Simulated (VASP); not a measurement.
# Driving VASP from ASE on CrTe2, part 3 of 4

Do ASE scripts that read CrTe2 from different structure formats give one answer, and do several routes find one equilibrium volume? All runs use r2SCAN. Left out of this account: 2 further runs (self-consistent run: it stopped with no message; fields: a reference on another mesh). The start is a computed cell from the Materials Project.

VASP 6.6.1; r2SCAN, spin-polarised from a ferromagnetic start (one magnetic atom a cell); plane waves and PAW (Cr_pv, Te).

Still holding for the runs below: The cell holds one magnetic atom, so no antiferromagnetic order fits into it. The k-mesh is coarse for a metal.

So far. Step 3 (Total energy, forces and stress (r2SCAN, through ASE) …): The energy lies +1.43 meV an atom from the first script, on another mesh.

## 4. Full relaxation (r2SCAN, through ASE)

Properties are meant for the cell that this level of theory prefers, so cell and atoms are relaxed first (ISIF = 3) until forces and stress are small; EDIFFG sets the threshold.

Contents of run.py:

```python
import numpy as np
from ase.calculators.vasp import Vasp
from ase import Atoms

atoms = Atoms(['Cr', 'Te', 'Te'],
              cell=[[3.86325959, 0.0, 0.0], [-1.9316298, 3.34568095, 0.0], [0.0, 0.0, 6.19955321]],
              scaled_positions=[[0.0, 0.0, 0.5], [0.33333333, 0.66666667, 0.25212453], [0.66666667, 0.33333333, 0.74787547]],
              pbc=True)

calc = Vasp(
    xc='r2scan',
    pp='PBE',
    prec='Accurate',
    encut=400,
    ediff=1e-06,
    nelm=100,
    ismear=-1,
    sigma=0.05,
    lreal=False,
    algo='Normal',
    lasph=True,
    nbands=21,
    ispin=2,
    lmaxmix=4,
    lorbit=11,
    lwave=False,
    lcharg=False,
    kpar=4,
    ibrion=2,
    nsw=60,
    isif=3,
    ediffg=-0.01,
    pp_version='64',
    setups={'Cr': '_pv', 'Te': ''},
    kpts=(9, 9, 5),
    gamma=True,
    txt='vasp.out',
    magmom=[3.0, 0.0, 0.0],
)
atoms.calc = calc

print("energy (eV):", round(atoms.get_potential_energy(), 6))
print("Fermi level (eV):", round(calc.get_fermi_level(), 4))
print("forces (eV/A):")
print(np.round(atoms.get_forces(), 4))
print("stress (GPa, Voigt, tension positive):", np.round(atoms.get_stress() * 160.21766, 3))
print("magnetic moment (muB):", round(atoms.get_magnetic_moment(), 3))
print("cell (A, degrees):", np.round(atoms.cell.cellpar(), 4))
print("volume (A^3):", round(atoms.get_volume(), 4))
print("positions:")
print(np.round(atoms.get_scaled_positions(), 5))
```

PAW data sets: Cr_pv and Te (PBE family, release 64).

Run with:

```bash
$ export ASE_VASP_COMMAND="mpirun -np 4 vasp_std"
$ python run.py
```

The program printed:

```text
energy (eV): -66.988014
Fermi level (eV): 5.8729
forces (eV/A):
[[-0.      0.      0.    ]
 [-0.     -0.      0.0056]
 [ 0.      0.     -0.0056]]
stress (GPa, Voigt, tension positive): [-0.047 -0.047  0.052 -0.    -0.     0.   ]
magnetic moment (muB): 2.501
cell (A, degrees): [  3.8629   3.8629   6.1865  90.      90.     120.    ]
volume (A^3): 79.9476
positions:
[[0.      0.      0.5    ]
 [0.33333 0.66667 0.25235]
 [0.66667 0.33333 0.74765]]
```

It took 4.3 min on 4 MPI ranks of Intel Xeon 6975P-C (Granite Rapids), shared host; peak memory 1.1 GiB; 17 min of CPU time.

ASE turned this into the INCAR:

```
ENCUT = 400.000000
SIGMA = 0.050000
EDIFF = 1.00e-06
EDIFFG = -1.00e-02
ALGO = Normal
METAGGA = R2SCAN
PREC = Accurate
IBRION = 2
ISIF = 3
ISMEAR = -1
ISPIN = 2
KPAR = 4
LMAXMIX = 4
LORBIT = 11
NBANDS = 21
NELM = 100
NSW = 60
MAGMOM = 1*3.0000 2*0.0000
LASPH = .TRUE.
LCHARG = .FALSE.
LWAVE = .FALSE.
LREAL = .FALSE.
```

ASE turned this into the KPOINTS:

```
KPOINTS created by Atomic Simulation Environment
0
Gamma
9 9 5
0 0 0
```

vasp.out:

```text
[... set-up lines as in an earlier step ...]
 entering main loop
       N       E                     dE             d eps       ncg     rms          rms(c)
DAV:   1     0.689757727763E+02    0.68976E+02   -0.10903E+04  4944   0.852E+02
DAV:   2    -0.654211007078E+02   -0.13440E+03   -0.12983E+03  4486   0.226E+02
DAV:   3    -0.719707455063E+02   -0.65496E+01   -0.64303E+01  5088   0.514E+01
DAV:   4    -0.720854272441E+02   -0.11468E+00   -0.11356E+00  5461   0.673E+00
DAV:   5    -0.720886786101E+02   -0.32514E-02   -0.32462E-02  5359   0.111E+00    0.151E+01
DAV:   6    -0.729197917195E+02   -0.83111E+00   -0.84372E+01  4900   0.546E+01    0.731E+02
DAV:   7    -0.736197411258E+02   -0.69995E+00   -0.19732E+00  4590   0.895E+00    0.672E+02
DAV:   8    -0.668791205510E+02    0.67406E+01   -0.53407E+01  4638   0.380E+01    0.887E+00
DAV:   9    -0.669574874015E+02   -0.78367E-01   -0.21427E+00  4727   0.949E+00    0.391E+00
DAV:  10    -0.669821633234E+02   -0.24676E-01   -0.19732E-01  4750   0.316E+00    0.239E+00
DAV:  11    -0.669903377379E+02   -0.81744E-02   -0.30617E-02  4805   0.916E-01    0.158E+00
DAV:  12    -0.669923958728E+02   -0.20581E-02   -0.45615E-03  4780   0.362E-01    0.130E+00
DAV:  13    -0.669927711528E+02   -0.37528E-03   -0.48092E-04  5004   0.157E-01    0.116E+00
DAV:  14    -0.669928513824E+02   -0.80230E-04   -0.22085E-04  5067   0.696E-02    0.112E+00
DAV:  15    -0.669928562507E+02   -0.48683E-05   -0.76238E-05  4856   0.439E-02    0.109E+00
DAV:  16    -0.669928544457E+02    0.18050E-05   -0.85357E-06  4780   0.183E-02    0.106E+00
DAV:  17    -0.669928540496E+02    0.39608E-06   -0.12237E-06  3273   0.829E-03
   1 F= -.66992854E+02 E0= -.66987741E+02  d E =-.669929E+02  mag=     2.4984
 curvature:   0.00 expect dE= 0.000E+00 dE for cont linesearch  0.000E+00
 trial: gam= 0.00000 g(F)=  0.113E-03 g(S)=  0.416E-03 ort = 0.000E+00 (trialstep = 0.100E+01)
 search vector abs. value=  0.529E-03
 bond charge predicted
       N       E                     dE             d eps       ncg     rms          rms(c)
DAV:   1    -0.669986358901E+02   -0.57814E-02   -0.86967E-02  4325   0.296E+00    0.139E+00
DAV:   2    -0.670029710101E+02   -0.43351E-02   -0.13911E-01  4855   0.290E+00    0.126E+00
DAV:   3    -0.669929656254E+02    0.10005E-01   -0.61823E-02  4812   0.189E+00    0.473E-01
DAV:   4    -0.669930113406E+02   -0.45715E-04   -0.13918E-03  4600   0.262E-01    0.243E-01
DAV:   5    -0.669929917320E+02    0.19609E-04   -0.18636E-04  4874   0.773E-02    0.936E-02
DAV:   6    -0.669929947830E+02   -0.30510E-05   -0.11814E-05  4823   0.231E-02    0.487E-02
DAV:   7    -0.669930190108E+02   -0.24228E-04   -0.72698E-06  4630   0.163E-02    0.144E-02
DAV:   8    -0.669930143659E+02    0.46449E-05   -0.55670E-07  2310   0.575E-03    0.524E-03
DAV:   9    -0.669930146331E+02   -0.26729E-06   -0.10410E-07  2190   0.230E-03
   2 F= -.66993015E+02 E0= -.66987939E+02  d E =-.160584E-03  mag=     2.5004
[...]
3 F= -.66993058E+02 E0= -.66987971E+02  d E =-.203879E-03  mag=     2.5000
[...]
4 F= -.66993060E+02 E0= -.66987970E+02  d E =-.205551E-03  mag=     2.4999
[...]
5 F= -.66993024E+02 E0= -.66987922E+02  d E =-.170106E-03  mag=     2.4994
[...]
6 F= -.66993059E+02 E0= -.66987969E+02  d E =-.205047E-03  mag=     2.4998
[...]
7 F= -.66993060E+02 E0= -.66987970E+02  d E =-.205540E-03  mag=     2.4999
 curvature:  -0.02 expect dE=-0.138E-05 dE for cont linesearch -0.189E-06
 ZBRENT: accuracy reached
 trial: gam=-0.00954 g(F)=  0.449E-05 g(S)=  0.575E-04 ort = 0.670E-04 (trialstep = 0.931E+00)
 search vector abs. value=  0.607E-04
 bond charge predicted
       N       E                     dE             d eps       ncg     rms          rms(c)
DAV:   1    -0.669932016527E+02   -0.14281E-03   -0.41829E-03  4390   0.466E-01    0.139E-01
DAV:   2    -0.669931047571E+02    0.96896E-04   -0.40960E-04  5129   0.170E-01    0.933E-02
DAV:   3    -0.669931306999E+02   -0.25943E-04   -0.26251E-04  4995   0.117E-01    0.523E-02
DAV:   4    -0.669931041205E+02    0.26579E-04   -0.10594E-04  4823   0.748E-02    0.387E-02
DAV:   5    -0.669931081071E+02   -0.39866E-05   -0.10458E-05  4573   0.241E-02    0.276E-02
DAV:   6    -0.669931109847E+02   -0.28776E-05   -0.23288E-06  2970   0.846E-03    0.151E-02
DAV:   7    -0.669931111912E+02   -0.20644E-06   -0.22647E-06  2180   0.711E-03
   8 F= -.66993111E+02 E0= -.66988014E+02  d E =-.516014E-04  mag=     2.5014
 trial-energy change:   -0.000052  1 .order   -0.000049   -0.000057   -0.000041
 step:   3.2696(harm=  3.2696)  dis= 0.00103  next Energy=   -66.993160 (dE=-0.100E-03)
 reached required accuracy - stopping structural energy minimisation
```

Parts of OUTCAR (step 4):

```text
The static configuration has the point symmetry D_3d.

 Found     50 irreducible k-points:

   NELECT =      24.0000    total number of electrons

 E-fermi :   5.8729

 spin component 1
 k-point     1 :       0.0000    0.0000    0.0000
  band No.  band energies     occupation
    ...
      7       3.3777      1.00000
      8       3.3777      1.00000
      9       4.4857      1.00000
     10       4.4857      1.00000
     11       4.6959      1.00000
     12       7.1324      0.00000
     13       7.1324      0.00000
     14       7.5109      0.00000
     15       8.0418      0.00000
     16       8.6400      0.00000
    ...

 k-point     2 :       0.1111   -0.0000    0.0000
  band No.  band energies     occupation
    ...
      7       3.2012      1.00000
      8       3.4362      1.00000
      9       4.3695      1.00000
     10       4.3978      1.00000
     11       4.6415      1.00000
     12       6.3194      0.00013
     13       6.8483      0.00000
     14       7.2442      0.00000
     15       8.0453      0.00000
     16       8.3598      0.00000
    ...

 k-point     3 :       0.2222   -0.0000    0.0000
  band No.  band energies     occupation
    ...
      8       3.5909      1.00000
      9       3.7002      1.00000
     10       4.2073      1.00000
     11       4.5075      1.00000
     12       5.3679      0.99996
     13       6.2270      0.00084
     14       6.3281      0.00011
     15       8.0447      0.00000
     16       8.3054      0.00000
     17       8.7609      0.00000
    ...

 k-point     4 :       0.3333   -0.0000    0.0000
  band No.  band energies     occupation
    ...
     10       4.1575      1.00000
     11       4.2380      1.00000
     12       4.9688      1.00000
     13       5.5199      0.99914
     14       5.5554      0.99826
     15       7.9726      0.00000
     16       8.1026      0.00000
     17       8.8067      0.00000
     18      11.2193      0.00000
     19      12.6227      0.00000
    ...

  Total        0.0236140      0.0236140     -0.0261674     -0.0000000     -0.0000000      0.0000000
  in kB        0.4732331      0.4732331     -0.5244032     -0.0000000     -0.0000000      0.0000000
  external PRESSURE =       0.1406876 kB  Pullay stress =       0.0000000 kB

  energy-cutoff  :      400.00
  volume of cell :       79.95
      direct lattice vectors                 reciprocal lattice vectors
     3.862911826  0.000000000  0.000000000     0.258872075  0.149459862  0.000000000
    -1.931455918  3.345379777  0.000000000    -0.000000000  0.298919724 -0.000000000
    -0.000000000  0.000000000  6.186500914    -0.000000000 -0.000000000  0.161642262

 POSITION                                       TOTAL-FORCE (eV/Angst)
 -----------------------------------------------------------------------------------
      3.86291      0.00000      3.09325        -0.000000      0.000000      0.000000
     -0.00000      2.23025      1.56114        -0.000000     -0.000000      0.005591
      1.93146      1.11513      4.62536         0.000000      0.000000     -0.005591
 -----------------------------------------------------------------------------------
    total drift:                                0.000000      0.000000      0.000000

  FREE ENERGIE OF THE ION-ELECTRON SYSTEM (eV)
  ---------------------------------------------------
  free  energy   TOTEN  =       -66.9931111912 eV

  energy  without entropy=      -66.9829170997  energy(sigma->0) =      -66.98801415

 reached required accuracy - stopping structural energy minimisation

 total charge
# of ion       s       p       d       tot
------------------------------------------
    1        0.411   6.233   4.109  10.753
    2        1.389   2.002   0.037   3.427
    3        1.389   2.002   0.037   3.427
--------------------------------------------------
tot          3.189  10.237   4.183  17.608

 magnetization (x)
# of ion       s       p       d       tot
------------------------------------------
    1        0.084   0.032   2.953   3.068
    2       -0.011  -0.252   0.006  -0.257
    3       -0.011  -0.252   0.006  -0.257
--------------------------------------------------
tot          0.062  -0.473   2.965   2.554

[... 6 parts as in an earlier step ...]

[... 10 further parts left out ...]
```

CONTCAR:

```
Cr Te
   1.00000000000000
     3.8629118259114907    0.0000000000005241    0.0000000000000000
    -1.9314559179548412    3.3453797774635743    0.0000000000000000
    -0.0000000000000000    0.0000000000000000    6.1865009138566149
  Cr              Te
     1     2
Direct
     1.0000000000000000    0.0000000000000000    0.5000000000000000
     0.3333333300000021    0.6666666699999979    0.2523456321271308
     0.6666666699999979    0.3333333300000021    0.7476543678728691
```

The bonds form layers, held to each other by dispersion, which r2SCAN holds only at short range, so the spacing between them may come out too wide. The run keeps the 12 symmetry operations of its start, so it cannot find a distortion of lower symmetry.

Relaxation path:

```csv
step,energy less that of the first step (eV),largest force (eV/Å),pressure (GPa),volume (Å³)
1,0.0000,0.0342,-0.17,80.13
2,-0.0002,0.0077,0.13,79.81
3,-0.0002,0.0039,0.06,79.90
4,-0.0002,0.0058,0.06,79.92
5,-0.0002,0.0200,-0.06,80.02
6,-0.0002,0.0080,0.01,79.93
7,-0.0002,0.0068,0.01,79.92
8,-0.0003,0.0056,0.01,79.95
```

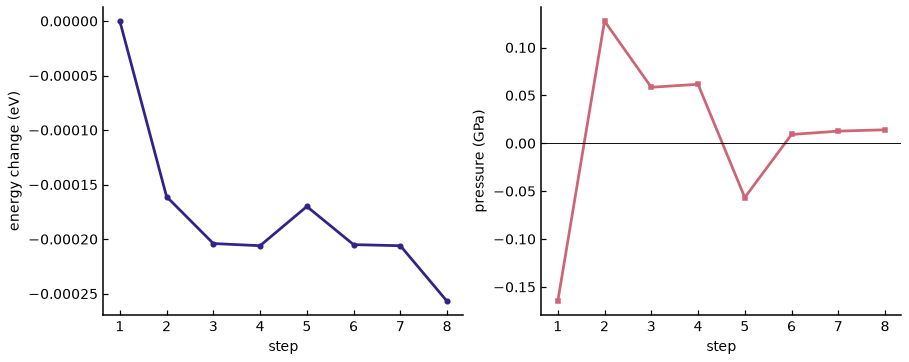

Energy and pressure along the relaxation.

```csv
"conventional cell, symmetrised",before,after,change
a (Å),3.863,3.863,-0.0 %
b (Å),3.863,3.863,-0.0 %
c (Å),6.200,6.187,-0.2 %
volume (Å³/atom),26.71,26.65,-0.2 %
```

Final coordinates:

```cif
data_structure
_symmetry_space_group_name_H-M 'P 1'
_symmetry_Int_Tables_number 1
_cell_length_a 3.8629
_cell_length_b 3.8629
_cell_length_c 6.1865
_cell_angle_alpha 90.000
_cell_angle_beta 90.000
_cell_angle_gamma 120.000
_cell_volume 79.95
loop_
_atom_site_label
_atom_site_type_symbol
_atom_site_fract_x
_atom_site_fract_y
_atom_site_fract_z
_atom_site_occupancy
Cr1 Cr 0.00000 0.00000 0.50000 1
Te2 Te 0.33333 0.66667 0.25235 1
Te3 Te 0.66667 0.33333 0.74765 1
```

Numbers from this step:

| Item | Value |
| --- | --- |
| irreducible k points | 50 |
| free energy (TOTEN) | -66.9931 eV |
| energy at zero smearing | -66.9880 eV |
| Fermi energy | 5.873 eV |
| pressure | 0.01407 GPa |
| moment of the cell, from the last line of the log | 2.501 μB |
| SCF cycles over all ionic steps | 65 |

It ends with a largest force of 0.006 eV/Å and a pressure of 0.01 GPa.

(Continued in part 4 of 4.)

[Lines on the potential files, build, host, timing and source positions are cut from VASP's logs without a mark.]

[Logs are printed without paths, hosts, clocks, repeated set-up lines and the standing remarks that a program may print on its own settings, such as how far it seeks lower states.]

[Hosts, paths, dates, database ids (printed as entryN), source tags and the programs' standing remarks are cut or masked in the printed files.]

[A measured line is paired with the nearest computed mode of its activity, which favours agreement.]

[In band tables of VASP the shares of atoms and orbitals are scaled to a sum of 1 inside the atoms' spheres.]
